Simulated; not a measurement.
# Magnetic order in a calculation of EuAl₂Ga₂

EuAl₂Ga₂ (space group I4/mmm, No. 139). Collinear spins, PBE+U. Red arrows stand for moments up, blue ones for moments down; the arrows' direction in space is only a way to draw them. Other atoms are drawn small. Thin lines mark a cell that repeats in the calculation.

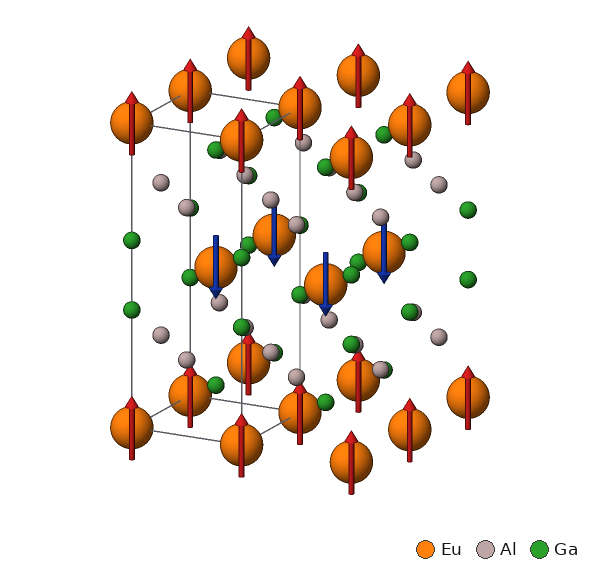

The Eu atoms carry 6.93 μB each, as the program attributes them to the atoms. Counted once each, as many moments point up as down, so the order is antiferromagnetic; the picture shows some atoms more than once. Seen from any one Eu atom, all four Eu at 4.27 Å are parallel; all four Eu at 6.04 Å are parallel; all eight Eu at 6.26 Å are antiparallel. Whether this order is the lowest in energy takes runs of other orders to tell.

The run (SCF, PBE+U, spin-polarised, EuAl2Ga2, 10 atoms, k-mesh 6×12×12, cutoff 420 eV) took 1.9 min on 4 threads of Arm Neoverse V2, shared host.
